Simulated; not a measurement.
## TiO2 (I4_1/amd): the host for defect calculations

Aim: the runs on the perfect crystal TiO2 (I4_1/amd) that a defect calculation needs first.

Method: plane-wave PAW DFT, r2SCAN; relaxation of the host's cell and atoms; PAW set soft_1, in the first sound run; inputs show where later runs differ.

The experiments to compare with:

“Preparation of hydrogen, fluorine and chlorine doped and co-doped titanium dioxide photocatalysts: a theoretical and experimental approach” (2021, pmc:7952686) quotes from earlier work for TiO2, anatase (single crystal, quoted from earlier work): lattice constant a (a = b, tetragonal cell) 3.782 Å [literature value quoted in the paper's theory part]; lattice constant c (c, tetragonal cell) 9.502 Å [literature value quoted in the paper's theory part].

For TiO2, anatase (commercial powder, mean particle diameter 143 nm, hand pressed, 300 K), “Part I: determination of a structure/property transformation mechanism responsible for changes in the point of zero change of anatase titania with decreasing particle size” (2024, pmc:11477903) gives, by UV-VIS-NIR reflection spectroscopy: band gap (indirect optical gap from reflection cut-off wavelength, 143 nm …) 3.261 eV [Gap from reflection cut-off wavelength, not a Tauc fit; hand-pressed powder; same powder …].

Most raw output is cut from this account.

**1. The structure**

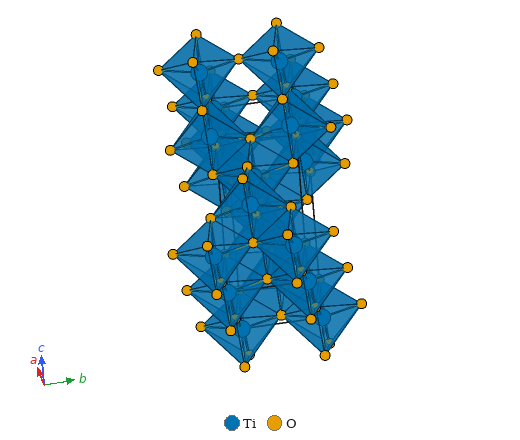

The cell as given, from a free direction (titanium blue, oxygen orange). 2×1×1 cells are drawn. This picture shows the conventional cell, with its axes. Some periodic images of atoms are drawn too.

**2. Host cell relaxation**

Lattice and positions are set free, within the symmetry that the program keeps.

cell/input.yaml reads:

```yaml
crystal:
  lattice:
    - [-1.8912698, 1.8912698, 4.8075108]
    - [1.8912698, -1.8912698, 4.8075108]
    - [1.8912698, 1.8912698, -4.8075108]
  atoms:
    - { symbol: Ti, position: [0.0, 0.0, 0.0] }
    - { symbol: Ti, position: [0.75, 0.25, 0.5] }
    - { symbol: O, position: [0.95715212, 0.45715212, 0.5] }
    - { symbol: O, position: [0.20715212, 0.20715212, 0.0] }
    - { symbol: O, position: [0.54284788, 0.04284788, 0.5] }
    - { symbol: O, position: [0.79284788, 0.79284788, 0.0] }
basis:
  ecutwfc: 500
  xc_grid: 2
hamiltonian:
  xc: r2scan
  pseudopotentials: { kind: paw, paw: { folder: soft_1 } }
kpoints:
  mp_grid: { grid: [10, 10, 10] }
scf:
  occupations: { method: fixed }
  max_iter: 100
relax:
  f_tol: 0.005
  max_steps: 60
  cell: {}
output:
  forces: true
  stress: true
checkpoint:
  write: "../cell.run"
  compress: false
  write_wavefunctions: false
  write_every: 100000
```

Command:

```
$ dft run input.yaml --threads 32 --pin off --max-ram 131891MiB --backend cuda --events-out ev --progress --plain --runs-dir out
```

Run time: 2.9 s. Hardware: 1 × NVIDIA GB200 with 32 threads of Arm Neoverse V2, shared host; peak memory 1.1 GiB.

The steps of the relaxation:

```csv
step,energy less that of the first step (eV),largest force component (eV/Å),pressure (GPa),volume (Å³)
1,0.0000,0.0405,-1.14,68.78
2,-0.0014,0.0149,-0.33,68.54
3,-0.0016,0.0016,0.01,68.43
4*,-0.0013,0.0016,0.01,68.43
```

Relaxation steps marked * repeat the geometry before them on a plane-wave basis chosen anew for their cell, so energy and pressure can jump there.

Forces are held to the 16 operations that the run works with; a distortion that breaks them can't arise in this run.

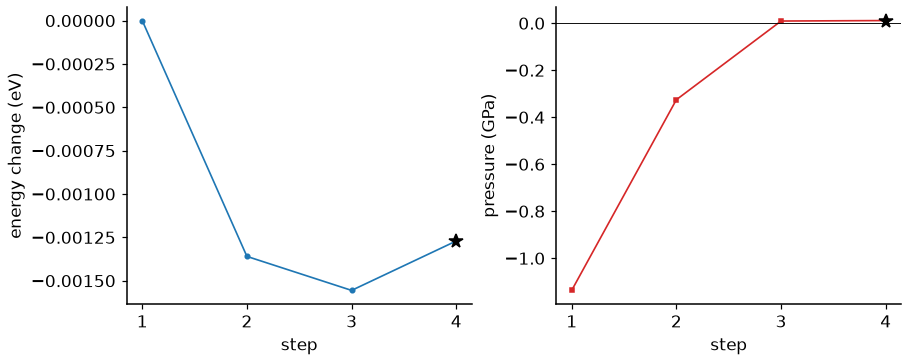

Energy and pressure along the relaxation. Stars mark steps on a basis chosen anew.

```csv
"conventional cell, symmetrised",before,after,change
a (Å),3.783,3.777,-0.1 %
b (Å),3.783,3.777,-0.1 %
c (Å),9.615,9.593,-0.2 %
volume (Å³/atom),11.46,11.41,-0.5 %
```

The relaxed structure:

```xyz
6
Lattice="-1.8886 1.8886 4.7965 1.8886 -1.8886 4.7965 1.8886 1.8886 -4.7965" Properties=species:S:1:pos:R:3 pbc="T T T"
Ti    0.0000    0.0000    0.0000
Ti    0.0000    1.8886    2.3983
O     0.0000    1.8886    4.3856
O     0.0000    0.0000    1.9873
O     0.0000    1.8886    0.4110
O     0.0000    0.0000    7.6058
```

This step gave:

```yaml
pressure: 0.01111 GPa
```

The relaxation ends with a largest force component of 0.0016 eV/Å and a pressure of 0.01 GPa.

**3. Dielectric tensors of the host**

The response to a uniform electric field gives the electronic dielectric tensor.

This step: plane-wave PAW DFPT, PBEsol; dielectric tensors, Born charges and zone-centre modes of the host; PAW set soft_1.

eps/input.yaml reads:

```yaml
crystal:
  lattice:
    - [-1.8886139071, 1.8886139071, 4.7965469208]
    - [1.8886139071, -1.8886139071, 4.7965469208]
    - [1.8886139071, 1.8886139071, -4.7965469208]
  atoms:
    - { symbol: Ti, position: [0.0, 0.0, 0.0] }
    - { symbol: Ti, position: [0.75, 0.25, 0.5] }
    - { symbol: O, position: [0.9571603797, 0.4571603797, 0.5] }
    - { symbol: O, position: [0.2071603797, 0.2071603797, 0.0] }
    - { symbol: O, position: [0.5428396203, 0.0428396203, 0.5] }
    - { symbol: O, position: [0.7928396203, 0.7928396203, 0.0] }
basis:
  ecutwfc: 420
hamiltonian:
  xc: pbesol
  pseudopotentials: { kind: paw, paw: { folder: soft_1 }, xc_functional: pbe }
kpoints:
  mp_grid: { grid: [9, 9, 9] }
scf:
  occupations: { method: fixed }
  max_iter: 100
phonons:
  method: dfpt
  dielectric: true
  rigid_motions: translations
```

Run time: 15 s. Hardware: 1 × NVIDIA GB200 with 32 threads; peak memory 3.8 GiB; 2.8 min of CPU time.

Electronic dielectric tensor:

```
6.86 0.00 0.00
0.00 6.86 0.00
0.00 0.00 6.30
```

Static dielectric tensor:

```
65.68  0.00  0.00
 0.00 65.68  0.00
 0.00  0.00 30.22
```

The principal values of the electronic dielectric tensor are 6.30, 6.86 and 6.86. The principal values of the static dielectric tensor are 30.22, 65.68 and 65.68.

**4. Defect free supercell relaxed in its symmetry**

This step: plane-wave PAW DFT, r2SCAN; relaxation of the defect-free supercell in its symmetry; PAW set soft_1.

System of this step: TiO2 (I4_1/amd). The cell holds 96 atoms: 32 Ti and 64 O. Its edges and angles: a = 10.684 Å, b = 10.684 Å, c = 9.593 Å, α = 90.0°, β = 90.0°, γ = 90.0°.

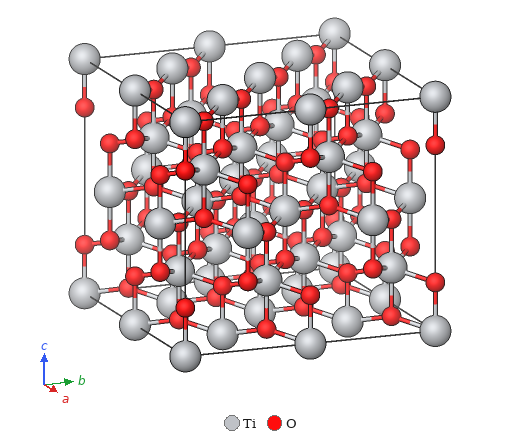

The cell of this step (titanium light grey, oxygen red). Some periodic images of atoms are drawn too.

pristine.symmetric/input.yaml reads:

```yaml
crystal:
  lattice:
    - [7.5544556283, 7.5544556283, 0.0]
    - [-7.5544556283, 7.5544556283, 0.0]
    - [0.0, 0.0, 9.5930938415]
  atoms:
    - { symbol: Ti, position: [0.0, 0.0, 0.0] }
    - { symbol: Ti, position: [0.0, 0.25, 0.5] }
    - { symbol: Ti, position: [0.25, 0.0, 0.5] }
    - { symbol: Ti, position: [0.25, 0.25, 0.0] }
    - { symbol: Ti, position: [0.125, 0.125, 0.25] }
    - { symbol: Ti, position: [0.125, 0.375, 0.75] }
    - { symbol: Ti, position: [0.375, 0.125, 0.75] }
    - { symbol: Ti, position: [0.375, 0.375, 0.25] }
    - { symbol: O, position: [0.125, 0.125, 0.4571603797] }
    - { symbol: O, position: [0.125, 0.375, 0.9571603797] }
    - { symbol: O, position: [0.375, 0.125, 0.9571603797] }
    - { symbol: O, position: [0.375, 0.375, 0.4571603797] }
    - { symbol: O, position: [0.0, 0.0, 0.2071603797] }
    - { symbol: O, position: [0.0, 0.25, 0.7071603797] }
    - { symbol: O, position: [0.25, 0.0, 0.7071603797] }
    - { symbol: O, position: [0.25, 0.25, 0.2071603797] }
    - { symbol: O, position: [0.125, 0.125, 0.0428396203] }
    - { symbol: O, position: [0.125, 0.375, 0.5428396203] }
    - { symbol: O, position: [0.375, 0.125, 0.5428396203] }
    - { symbol: O, position: [0.375, 0.375, 0.0428396203] }
    - { symbol: O, position: [0.0, 0.0, 0.7928396203] }
    - { symbol: O, position: [0.0, 0.25, 0.2928396203] }
    - { symbol: O, position: [0.25, 0.0, 0.2928396203] }
    - { symbol: O, position: [0.25, 0.25, 0.7928396203] }
    - { symbol: Ti, position: [0.0, 0.5, 0.0] }
    - { symbol: Ti, position: [0.0, 0.75, 0.5] }
    - { symbol: Ti, position: [0.25, 0.5, 0.5] }
    - { symbol: Ti, position: [0.25, 0.75, 0.0] }
    - { symbol: Ti, position: [0.125, 0.625, 0.25] }
    - { symbol: Ti, position: [0.125, 0.875, 0.75] }
[... 60 atom lines left out ...]
    - { symbol: O, position: [0.875, 0.625, 0.5428396203] }
    - { symbol: O, position: [0.875, 0.875, 0.0428396203] }
    - { symbol: O, position: [0.5, 0.5, 0.7928396203] }
    - { symbol: O, position: [0.5, 0.75, 0.2928396203] }
    - { symbol: O, position: [0.75, 0.5, 0.2928396203] }
    - { symbol: O, position: [0.75, 0.75, 0.7928396203] }
basis:
  ecutwfc: 500
  xc_grid: 2
hamiltonian:
  xc: r2scan
  pseudopotentials: { kind: paw, paw: { folder: soft_1 } }
kpoints:
  mp_grid: { grid: [1, 1, 1] }
scf:
  occupations: { method: fermi_dirac, width: 0.01 }
  max_iter: 100
  lower_state_search: "off"
output:
  forces: true
relax:
  f_tol: 0.015
  max_steps: 60
  escape_saddle: false
checkpoint:
  write: "../pristine.symmetric.run"
  compress: false
  write_wavefunctions: false
  write_every: 100000
```

The job ended after 2.9 s (1 × NVIDIA GB200 with 32 threads; peak memory 1.4 GiB).

No atom moved by 0.005 Å in the relaxation.

**5. Defect free supercell relaxed from displaced atoms**

This step: plane-wave PAW DFT, r2SCAN; relaxation of the defect-free supercell from random displacements, a test of the host's stability; PAW set soft_1.

pristine.rattled/input.yaml, as its differences from pristine.symmetric/input.yaml of step 4:

```diff
@@ -59,6 +59,6 @@
   f_tol: 0.015
-  max_steps: 60
-  escape_saddle: false
+  max_steps: 120
+  random_displacement: { amplitude: 0.06, seed: 8205 }
 checkpoint:
-  write: "../pristine.symmetric.run"
+  write: "../pristine.rattled.run"
   compress: false
```

The job ended after 3.6 s (1 × NVIDIA GB200 with 32 threads; peak memory 1.4 GiB; 13 s of CPU time).

Relaxation path:

```
step  energy less that of the first step (eV)  largest force component (eV/Å)
   1                                   0.0000                          2.2694
   2                                  -1.8958                          0.7209
   3                                  -2.4534                          0.0489
   4                                  -2.4556                          0.0022
```

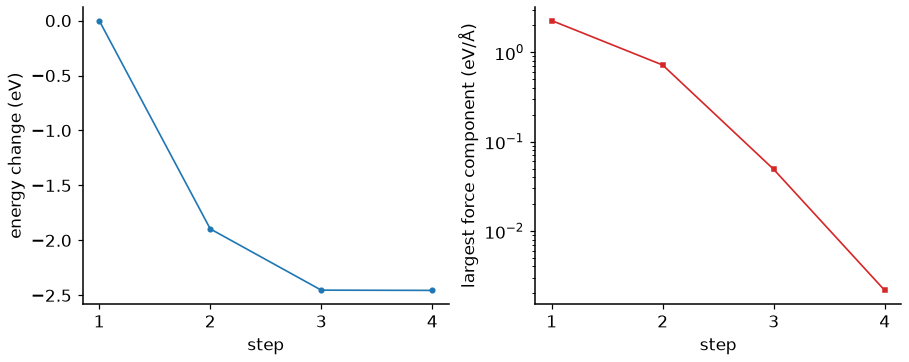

Energy and largest force along the relaxation.

The relaxation ends 26 meV an atom lower than the displaced start, with a largest force component of 0.0022 eV/Å.

**6. Host on a dense mesh**

This step: plane-wave PAW DFT, r2SCAN; single point of the defect-free host, a test of the k-point sampling; PAW set soft_1.

System of this step: TiO2 (I4_1/amd). Symmetry: I4_1/amd, No. 141, tetragonal system. The conventional cell has a = 3.777 Å, b = 3.777 Å, c = 9.593 Å, α = 90.00°, β = 90.00°, γ = 90.00°. Nearest to Ti lie 6 O at 1.93 to 1.99 Å. Nearest to O lie 3 Ti at 1.93 to 1.99 Å. Farther neighbours and most contacts between anions are not listed.

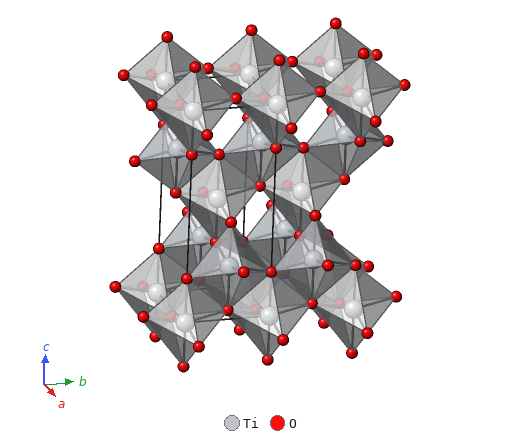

The cell of this step (titanium light grey, oxygen red). 1×2×1 conventional cells are drawn. Some periodic images of atoms are drawn too.

dense/input.yaml reads:

```yaml
crystal:
  lattice:
    - [-1.8886139071, 1.8886139071, 4.7965469208]
    - [1.8886139071, -1.8886139071, 4.7965469208]
    - [1.8886139071, 1.8886139071, -4.7965469208]
  atoms:
    - { symbol: Ti, position: [0.0, 0.0, 0.0] }
    - { symbol: Ti, position: [0.75, 0.25, 0.5] }
    - { symbol: O, position: [0.9571603797, 0.4571603797, 0.5] }
    - { symbol: O, position: [0.2071603797, 0.2071603797, 0.0] }
    - { symbol: O, position: [0.5428396203, 0.0428396203, 0.5] }
    - { symbol: O, position: [0.7928396203, 0.7928396203, 0.0] }
basis:
  ecutwfc: 500
  xc_grid: 2
hamiltonian:
  xc: r2scan
  pseudopotentials: { kind: paw, paw: { folder: soft_1 } }
kpoints:
  mp_grid: { grid: [10, 10, 10] }
scf:
  occupations: { method: fermi_dirac, width: 0.01 }
  max_iter: 100
  lower_state_search: "off"
checkpoint:
  write: "../dense.run"
  compress: false
  write_wavefunctions: false
  write_every: 100000
```

It took 1.6 s on 1 × NVIDIA GB200 with 32 threads; peak memory 1.1 GiB.

**7. Defect free supercell at the zone centre**

System of this step: TiO2 (I4_1/amd). The cell holds 96 atoms: 32 Ti and 64 O. Cell: a = 10.684 Å, b = 10.684 Å, c = 9.593 Å, α = 90.0°, β = 90.0°, γ = 90.0°.

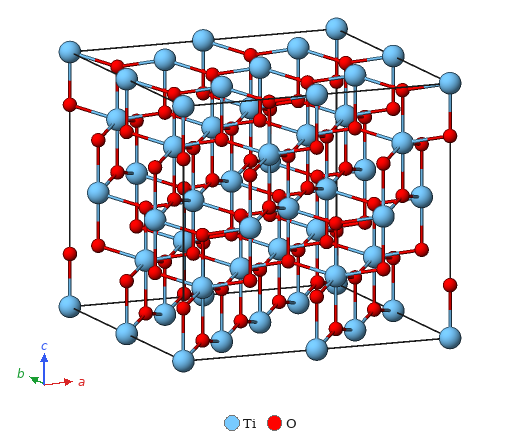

The cell of this step (titanium blue, oxygen red). Some periodic images of atoms are drawn too.

pristine.sampling_gamma/input.yaml, as its differences from pristine.rattled/input.yaml of step 5:

```diff
@@ -55,10 +55,4 @@
   lower_state_search: "off"
-output:
-  forces: true
-relax:
-  f_tol: 0.015
-  max_steps: 120
-  random_displacement: { amplitude: 0.06, seed: 8205 }
 checkpoint:
-  write: "../pristine.rattled.run"
+  write: "../pristine.sampling_gamma.run"
   compress: false
```

Elapsed: 1.7 s, on 1 × NVIDIA GB200 with 32 threads; peak memory 1.4 GiB; 3.5 s of CPU time.

**8. Outcome**

| Quantity | Value |
| --- | --- |
| primitive cell vectors, lengths | 5.490, 5.490, 5.490 Å |
| electronic dielectric constant | principal values (6.30, 6.86, 6.86) |
| static dielectric constant | principal values (30.22, 65.68, 65.68) |
| gap on the k-mesh of the response run (PBEsol) | 2.11 eV |
| supercell relaxed in its symmetry less the displaced and relaxed one | 0.000 eV |
| energy an atom at the zone centre alone less that on the dense mesh | 0.004 eV |

What this shows: Step 5: The energy fell by 2.456 eV from the randomly displaced start; the atoms end within 0.005 Å of the sites as typed, once the mean shift is taken out. The displaced cell ends within 0.01 eV of the symmetric one relaxed in its symmetry, so no lower structure shows in this supercell. The k-mesh can miss the band edges, so this gap is an upper bound at this level. All at zero temperature.

Calculation against experiment:

| quantity | measured | r2SCAN | PBEsol |
| --- | --- | --- | --- |
| lattice constant a (Å) | 3.782 | 3.777 (-0.1 %) | - |
| lattice constant c (Å) | 9.502 | 9.593 (+1.0 %) | - |
| band gap (gap on the k-mesh) (eV) | 3.261 | 2.55 (-0.71 eV) | 2.11 (-1.15 eV) |

Measured values from pmc:7952686 (2021) and pmc:11477903 (2024).

How well it matches: The lattice constant a is off by -0.1 %: good agreement. The lattice constant c is off by +1.0 %: fair agreement. For the band gap, of the levels listed nearest comes r2SCAN (-0.71 eV) and farthest PBEsol (-1.15 eV). Local and semilocal functionals usually give gaps below the measured ones. The computed gap is read on a k-mesh, which can miss the band edges. An optical gap can lie under the band gap by the exciton's binding. Zero-point and thermal motion shift the measured gap. The grades are ours: good and fair within 0.7 and 1.5 % for the lattice constant a and 0.8 and 2 % for the lattice constant c. Zero-point motion and thermal expansion are not in the computed lattice constants.

[Logs are printed without paths, hosts, clocks, repeated set-up lines and the standing remarks that a program may print on its own settings, such as how far it seeks lower states.]

[Hosts, paths, dates, database ids (printed as entryN), source tags and the programs' standing remarks are cut or masked in the printed files.]

[Runs of the host that timed out are not shown.]

[For some hosts the program warned that the k-mesh of the response run may be too coarse for force constants and the static dielectric constant; such warnings are not always shown.]
